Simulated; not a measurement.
**Molecular dynamics, with input and output: CH₄BrFGe (part 1 of 2)**

- system: CH₄BrFGe
- method: RKS r2SCAN-d4/def2-SVP

The geometry comes from this level: PBE0-D4/def2-TZVP. Figures and captions count atoms from 1; the log counts them from 0 in places.

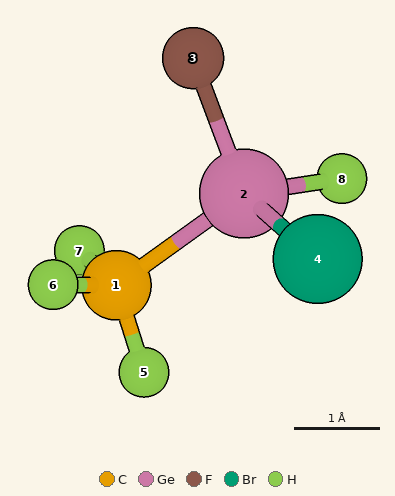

Figure 1. The structure as given in the input (ball-and-stick view, seen at a tilt; atoms are numbered from 1 in the order of the input). Sticks mark near contacts. Bond lengths as drawn: Br–Ge 2.30 Å, C–Ge 1.93 Å, C–H 1.09 Å, F–Ge 1.74 Å and Ge–H 1.53 Å.

Key numbers:

```csv
quantity,value
outcome,finished
mean temperature over the second half,255 K
trajectory,"30 steps, 15 fs"
ensemble,nvt_nose_hoover
temperature in the input,500 K
time step,0.5 fs
potential energy (last step),−130365.3204 eV
mean-field energy (last step),−130365.2814 eV
dispersion energy (last step),−0.0390 eV
SCF solution under orbital rotations (last step),stable
largest force (length of the vector) (last step),1.419 eV/Å
dipole moment (last step),2.92 D
hardware,"4 threads of Arm Neoverse V2, 23 GiB of memory available, shared host"
wall time,58 s (CPU time 3.7 min)
peak memory,0.42 GiB
```

Remarks:

So short a trajectory is not equilibrated. The temperature stays far from the 500 K of the thermostat over the second half: the run isn't equilibrated.

Input file:
```yaml
crystal:
  periodic: [false, false, false]
  atoms:
    - {symbol: C, position_ang: [-0.256045, 1.027943, 0.186641]}
    - {symbol: Ge, position_ang: [0.350209, -0.747887, -0.256469]}
    - {symbol: F, position_ang: [1.380086, -1.282622, 1.035338]}
    - {symbol: Br, position_ang: [-1.423982, -2.207138, -0.293951]}
    - {symbol: H, position_ang: [-0.941145, 1.389168, -0.580729]}
    - {symbol: H, position_ang: [-0.772364, 0.999656, 1.145913]}
    - {symbol: H, position_ang: [0.601270, 1.699099, 0.254957]}
    - {symbol: H, position_ang: [1.153970, -0.935220, -1.547499]}
basis:
  gaussian: {orbitals: def2-SVP}
hamiltonian: {xc: {name: r2SCAN}, dispersion: d4}
md: {timestep: 0.5 fs, n_steps: 30, ensemble: nvt_nose_hoover, temperature: 500, initial_velocities: maxwell_boltzmann, seed: 87}
```

Launched with:
```bash
dft run in.yaml --threads 4 --pin off --events-out ev --progress --plain --max-ram 10444MiB
```

Output:
```
Functional definition: r2SCAN
  name "r2SCAN"
  cite "Furness, Kaplan, Ning, Perdew & Sun, J. Phys. Chem. Lett. 11, 8208 (2020) doi:10.1021/acs.jpclett.0c02405"
  cite "Furness, Kaplan, Ning, Perdew & Sun, J. Phys. Chem. Lett. 11, 9248 (2020) doi:10.1021/acs.jpclett.0c03077"
  parent r2scan
  parameter k0 = 0.174
  parameter k1 = 0.065
  parameter a1 = 4.9479
  exchange = r2scan_x(k0 = k0, k1 = k1, a1 = a1)
  correlation = r2scan_c
1234 factors; their error is unknown
mean field evaluation 1: about -130358.9361 eV, gradient 5.7e1 eV
mean field evaluation 2: about -130348.8491 eV, gradient 9.0e1 eV
mean field evaluation 4: about -130365.4912 eV, gradient 5.2e0 eV
mean field evaluation 8: about -130365.4475 eV, gradient 1.5e-1 eV
mean field evaluation 16: about -130365.4475 eV, gradient 3.3e-5 eV
mean field -130365.44750325 eV, -4790.8418308703 hartree, gradient 3.3e-5 eV, S^2 0.000000; 0 other end points of the search recorded, 0 dependent functions left out
the calculation of the forces begins
reference -130365.44751177 eV, -4790.8418311834 hartree; 43, 43 occupied and 69, 69 virtual orbitals, 1234 factors
md step     0: t =     0.00 fs  T =   500.0 K  F+E_penalty+E_count = -130365.48636431 eV  E_kin = 0.387780 eV  conserved = -130365.09858432 eV  (27 SCF iters)
these checks for a lower state are left out or cut short: starts, cluster_reference, orbital_swaps, neighbouring_geometries, increment
1234 factors; their error is unknown
mean field -130365.43897977 eV, -4790.8415176383 hartree, gradient 1.5e-5 eV, S^2 0.000000; 0 other end points of the search recorded, 0 dependent functions left out
the calculation of the forces begins
reference -130365.43898828 eV, -4790.8415179511 hartree; 43, 43 occupied and 69, 69 virtual orbitals, 1234 factors
md step     1: t =     0.50 fs  T =   489.2 K  F+E_penalty+E_count = -130365.47784628 eV  E_kin = 0.379378 eV  conserved = -130365.09846824 eV  (31 SCF iters)
[... from here on the SCF iterations and repeated set-up lines of each step are left out, up to the last step ...]
md step     2: t =     1.00 fs  T =   468.5 K  F+E_penalty+E_count = -130365.46155198 eV  E_kin = 0.363366 eV  conserved = -130365.09818609 eV  (31 SCF iters)
md step     3: t =     1.50 fs  T =   443.8 K  F+E_penalty+E_count = -130365.44201129 eV  E_kin = 0.344166 eV  conserved = -130365.09784761 eV  (29 SCF iters)
md step     4: t =     2.00 fs  T =   421.5 K  F+E_penalty+E_count = -130365.42452808 eV  E_kin = 0.326919 eV  conserved = -130365.09761467 eV  (31 SCF iters)
md step     5: t =     2.50 fs  T =   406.4 K  F+E_penalty+E_count = -130365.41273991 eV  E_kin = 0.315149 eV  conserved = -130365.09760227 eV  (31 SCF iters)
md step     6: t =     3.00 fs  T =   398.6 K  F+E_penalty+E_count = -130365.40690466 eV  E_kin = 0.309126 eV  conserved = -130365.09779835 eV  (31 SCF iters)
md step     7: t =     3.50 fs  T =   394.6 K  F+E_penalty+E_count = -130365.40405734 eV  E_kin = 0.306009 eV  conserved = -130365.09807970 eV  (31 SCF iters)
md step     8: t =     4.00 fs  T =   388.9 K  F+E_penalty+E_count = -130365.39984993 eV  E_kin = 0.301598 eV  conserved = -130365.09829805 eV  (31 SCF iters)
md step     9: t =     4.50 fs  T =   377.1 K  F+E_penalty+E_count = -130365.39079552 eV  E_kin = 0.292492 eV  conserved = -130365.09836682 eV  (31 SCF iters)
md step    10: t =     5.00 fs  T =   357.7 K  F+E_penalty+E_count = -130365.37564957 eV  E_kin = 0.277450 eV  conserved = -130365.09828309 eV  (31 SCF iters)
md step    11: t =     5.50 fs  T =   332.1 K  F+E_penalty+E_count = -130365.35554247 eV  E_kin = 0.257551 eV  conserved = -130365.09809842 eV  (31 SCF iters)
md step    12: t =     6.00 fs  T =   303.6 K  F+E_penalty+E_count = -130365.33324345 eV  E_kin = 0.235496 eV  conserved = -130365.09787916 eV  (31 SCF iters)
md step    13: t =     6.50 fs  T =   276.7 K  F+E_penalty+E_count = -130365.31214477 eV  E_kin = 0.214623 eV  conserved = -130365.09768068 eV  (31 SCF iters)
md step    14: t =     7.00 fs  T =   255.3 K  F+E_penalty+E_count = -130365.29536833 eV  E_kin = 0.198016 eV  conserved = -130365.09754138 eV  (31 SCF iters)
md step    15: t =     7.50 fs  T =   242.2 K  F+E_penalty+E_count = -130365.28512228 eV  E_kin = 0.187858 eV  conserved = -130365.09748568 eV  (31 SCF iters)
md step    16: t =     8.00 fs  T =   238.6 K  F+E_penalty+E_count = -130365.28228345 eV  E_kin = 0.185013 eV  conserved = -130365.09752781 eV  (31 SCF iters)
md step    17: t =     8.50 fs  T =   243.4 K  F+E_penalty+E_count = -130365.28616633 eV  E_kin = 0.188795 eV  conserved = -130365.09767014 eV  (27 SCF iters)
md step    18: t =     9.00 fs  T =   254.0 K  F+E_penalty+E_count = -130365.29451309 eV  E_kin = 0.196966 eV  conserved = -130365.09789412 eV  (31 SCF iters)
md step    19: t =     9.50 fs  T =   265.7 K  F+E_penalty+E_count = -130365.30382506 eV  E_kin = 0.206074 eV  conserved = -130365.09815221 eV  (31 SCF iters)
md step    20: t =    10.00 fs  T =   273.7 K  F+E_penalty+E_count = -130365.31015508 eV  E_kin = 0.212252 eV  conserved = -130365.09836566 eV  (31 SCF iters)
md step    21: t =    10.50 fs  T =   273.9 K  F+E_penalty+E_count = -130365.31035429 eV  E_kin = 0.212442 eV  conserved = -130365.09844278 eV  (31 SCF iters)
md step    22: t =    11.00 fs  T =   265.3 K  F+E_penalty+E_count = -130365.30346679 eV  E_kin = 0.205748 eV  conserved = -130365.09832065 eV  (31 SCF iters)
md step    23: t =    11.50 fs  T =   250.5 K  F+E_penalty+E_count = -130365.29161825 eV  E_kin = 0.194273 eV  conserved = -130365.09801946 eV  (31 SCF iters)
md step    24: t =    12.00 fs  T =   235.6 K  F+E_penalty+E_count = -130365.27961796 eV  E_kin = 0.182701 eV  conserved = -130365.09766538 eV  (31 SCF iters)
md step    25: t =    12.50 fs  T =   227.4 K  F+E_penalty+E_count = -130365.27298053 eV  E_kin = 0.176361 eV  conserved = -130365.09744236 eV  (31 SCF iters)
md step    26: t =    13.00 fs  T =   230.3 K  F+E_penalty+E_count = -130365.27514977 eV  E_kin = 0.178574 eV  conserved = -130365.09747704 eV  (31 SCF iters)
md step    27: t =    13.50 fs  T =   243.5 K  F+E_penalty+E_count = -130365.28560835 eV  E_kin = 0.188848 eV  conserved = -130365.09774836 eV  (31 SCF iters)
md step    28: t =    14.00 fs  T =   261.9 K  F+E_penalty+E_count = -130365.30017592 eV  E_kin = 0.203155 eV  conserved = -130365.09810612 eV  (31 SCF iters)
md step    29: t =    14.50 fs  T =   278.6 K  F+E_penalty+E_count = -130365.31324045 eV  E_kin = 0.216057 eV  conserved = -130365.09837807 eV  (31 SCF iters)
these checks for a lower state are left out or cut short: starts, cluster_reference, orbital_swaps, neighbouring_geometries, increment
1234 factors; their error is unknown
mean field -130365.28141949 eV, -4790.8357274047 hartree, gradient 1.7e-5 eV, S^2 0.000000; 0 other end points of the search recorded, 0 dependent functions left out
the calculation of the forces begins
reference -130365.28142801 eV, -4790.8357277180 hartree; 43, 43 occupied and 69, 69 virtual orbitals, 1234 factors
1234 factors; their error is unknown
mean field evaluation 256: about -130365.2814 eV, gradient 2.5e-3 eV
mean field -130365.28141949 eV, -4790.8357274047 hartree, gradient 1.7e-5 eV, S^2 0.000000; 1 other end points of the search recorded, 0 dependent functions left out
the calculation of the forces begins
reference -130365.28142801 eV, -4790.8357277180 hartree; 43, 43 occupied and 69, 69 virtual orbitals, 1234 factors
md step    30: t =    15.00 fs  T =   287.8 K  F+E_penalty+E_count = -130365.32037702 eV  E_kin = 0.223223 eV  conserved = -130365.09846798 eV  (28 SCF iters)
```

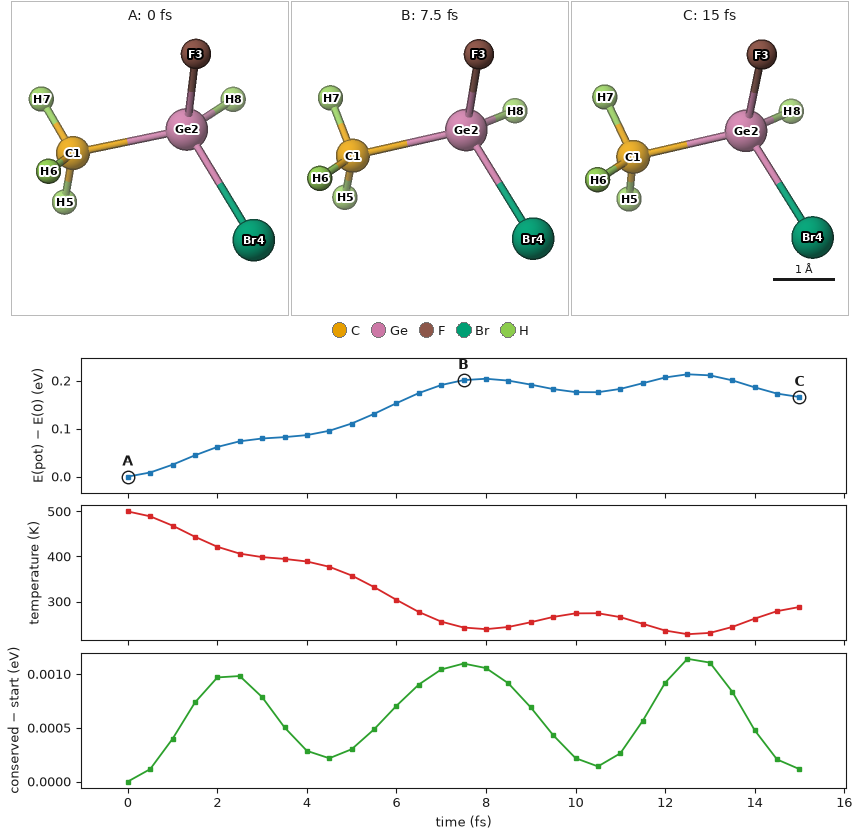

Figure 2. Frames of the molecular dynamics (ball-and-stick, seen at a tilt) above the curves, on which the letters mark them. The trajectory kept here has 31 frames over 15 fs. The temperature starts at 500 K, ranges from 227 to 500 K and averages 255 K over the second half. The potential energy ends 0.166 eV above its first value. The conserved quantity stays within 0.0011 eV. After an unweighted best fit of the last frame on the first, the root-mean-square displacement is 0.14 Å.

```
Total energy: -130365.32038554 eV, -4790.8371593807 hartree
Atom 0 at    -0.309782     1.033415     0.123773 Å, force     1.089799     0.574984     0.136969 eV/Å
Atom 1 at     0.320407    -0.752413    -0.237379 Å, force     0.238424     0.339081    -0.069130 eV/Å
Atom 2 at     1.377849    -1.376357     1.002839 Å, force     0.058106     0.279868    -0.119777 eV/Å
Atom 3 at    -1.385790    -2.183637    -0.289614 Å, force    -1.100575    -0.893787     0.047895 eV/Å
Atom 4 at    -0.846464     1.389328    -0.773735 Å, force     0.158407     0.035483     0.149821 eV/Å
Atom 5 at    -0.905584     1.223461     1.021624 Å, force    -0.260429    -0.448441     0.091195 eV/Å
Atom 6 at     0.631252     1.619682     0.284822 Å, force    -0.511869    -0.007665    -0.371979 eV/Å
Atom 7 at     0.964911    -0.915087    -1.617670 Å, force     0.328138     0.120476     0.135006 eV/Å
Dipole moment:    -0.028669     0.564056    -0.222220 e Å
```

Trajectory as extended XYZ (Å, eV, eV/Å), 31 frames, from step=0 to step=30:
```
8
Properties=species:S:1:pos:R:3:forces:R:3 step=0 time_fs=0.0 energy=-130365.48636 temperature=500.0
C    -0.2560    1.0279    0.1866    0.0909  -0.2936  -0.0969
Ge    0.3502   -0.7479   -0.2565    0.0104   0.0605  -0.1144
F     1.3801   -1.2826    1.0353    0.1102  -0.0370   0.1273
Br   -1.4240   -2.2071   -0.2940   -0.0921  -0.0463  -0.0090
H    -0.9411    1.3892   -0.5807   -0.2036   0.1149  -0.2182
H    -0.7724    0.9997    1.1459   -0.1559  -0.0092   0.2859
H     0.6013    1.6991    0.2550    0.2500   0.2000   0.0230
H     1.1540   -0.9352   -1.5475   -0.0099   0.0108   0.0022
8
Properties=species:S:1:pos:R:3:forces:R:3 step=1 time_fs=0.5 energy=-130365.47785 temperature=489.2
C    -0.2603    1.0277    0.1869    0.5425  -0.1808  -0.5979
Ge    0.3494   -0.7481   -0.2558   -0.0793   0.0766  -0.0534
F     1.3797   -1.2859    1.0342    0.1197  -0.0265   0.1196
Br   -1.4225   -2.2062   -0.2938   -0.1321  -0.0830  -0.0019
H    -0.9311    1.3948   -0.5901   -0.2331   0.0876  -0.2183
H    -0.7749    1.0083    1.1316   -0.3751  -0.0011   0.7281
H     0.6101    1.6916    0.2426    0.0980   0.1108   0.0794
H     1.1380   -0.9387   -1.5498    0.0594   0.0164  -0.0555
8
Properties=species:S:1:pos:R:3:forces:R:3 step=2 time_fs=1.0 energy=-130365.46155 temperature=468.5
C    -0.2645    1.0274    0.1870    0.9657  -0.0600  -1.0864
Ge    0.3485   -0.7483   -0.2552   -0.1653   0.0915   0.0068
F     1.3794   -1.2892    1.0331    0.1286  -0.0157   0.1109
Br   -1.4210   -2.2052   -0.2937   -0.1724  -0.1199   0.0052
H    -0.9216    1.4006   -0.6000   -0.2408   0.0484  -0.1911
H    -0.7784    1.0169    1.1190   -0.5749   0.0150   1.1263
H     0.6191    1.6844    0.2305   -0.0670   0.0183   0.1393
H     1.1221   -0.9421   -1.5523    0.1260   0.0225  -0.1110
8
Properties=species:S:1:pos:R:3:forces:R:3 step=3 time_fs=1.5 energy=-130365.44201 temperature=443.8
C    -0.2685    1.0270    0.1868    1.3155   0.0573  -1.5001
Ge    0.3477   -0.7485   -0.2545   -0.2452   0.1044   0.0628
F     1.3791   -1.2925    1.0320    0.1368  -0.0047   0.1014
Br   -1.4195   -2.2043   -0.2936   -0.2128  -0.1569   0.0124
H    -0.9127    1.4065   -0.6104   -0.2304  -0.0011  -0.1388
H    -0.7832    1.0256    1.1091   -0.7226   0.0376   1.4214
H     0.6279    1.6772    0.2187   -0.2293  -0.0657   0.2021
H     1.1066   -0.9455   -1.5550    0.1879   0.0291  -0.1612
8
Properties=species:S:1:pos:R:3:forces:R:3 step=4 time_fs=2.0 energy=-130365.42453 temperature=421.5
C    -0.2723    1.0267    0.1864    1.5532   0.1634  -1.7806
Ge    0.3468   -0.7487   -0.2539   -0.3168   0.1143   0.1114
F     1.3788   -1.2957    1.0309    0.1442   0.0067   0.0911
Br   -1.4181   -2.2033   -0.2935   -0.2533  -0.1937   0.0195
H    -0.9044    1.4124   -0.6210   -0.2076  -0.0579  -0.0667
H    -0.7898    1.0343    1.1027   -0.7880   0.0627   1.5619
H     0.6362    1.6698    0.2073   -0.3750  -0.1322   0.2662
H     1.0914   -0.9488   -1.5581    0.2433   0.0367  -0.2027
8
Properties=species:S:1:pos:R:3:forces:R:3 step=5 time_fs=2.5 energy=-130365.41274 temperature=406.4
C    -0.2757    1.0264    0.1856    1.6558   0.2543  -1.8914
Ge    0.3460   -0.7488   -0.2532   -0.3784   0.1206   0.1491
F     1.3785   -1.2990    1.0299    0.1508   0.0184   0.0801
Br   -1.4166   -2.2024   -0.2933   -0.2937  -0.2303   0.0266
H    -0.8965    1.4182   -0.6319   -0.1782  -0.1185   0.0181
H    -0.7983    1.0432    1.0999   -0.7537   0.0850   1.5207
H     0.6436    1.6622    0.1966   -0.4934  -0.1751   0.3297
H     1.0769   -0.9521   -1.5617    0.2908   0.0456  -0.2329
8
Properties=species:S:1:pos:R:3:forces:R:3 step=6 time_fs=3.0 energy=-130365.40690 temperature=398.6
C    -0.2788    1.0262    0.1845    1.6226   0.3289  -1.8294
Ge    0.3451   -0.7490   -0.2525   -0.4285   0.1226   0.1735
F     1.3782   -1.3023    1.0288    0.1564   0.0304   0.0687
Br   -1.4151   -2.2014   -0.2932   -0.3339  -0.2666   0.0336
H    -0.8891    1.4237   -0.6427   -0.1480  -0.1790   0.1077
H    -0.8085    1.0523    1.1008   -0.6209   0.0988   1.3050
H     0.6499    1.6541    0.1867   -0.5770  -0.1911   0.3903
H     1.0631   -0.9552   -1.5658    0.3292   0.0559  -0.2493
8
Properties=species:S:1:pos:R:3:forces:R:3 step=7 time_fs=3.5 energy=-130365.40406 temperature=394.6
C    -0.2815    1.0260    0.1830    1.4736   0.3864  -1.6237
Ge    0.3442   -0.7492   -0.2519   -0.4665   0.1203   0.1828
F     1.3780   -1.3056    1.0278    0.1612   0.0427   0.0568
Br   -1.4137   -2.2005   -0.2931   -0.3737  -0.3023   0.0403
H    -0.8820    1.4287   -0.6532   -0.1218  -0.2356   0.1947
H    -0.8203    1.0616    1.1048   -0.4093   0.0998   0.9533
H     0.6547    1.6456    0.1778   -0.6216  -0.1793   0.4461
H     1.0500   -0.9582   -1.5706    0.3581   0.0680  -0.2504
```
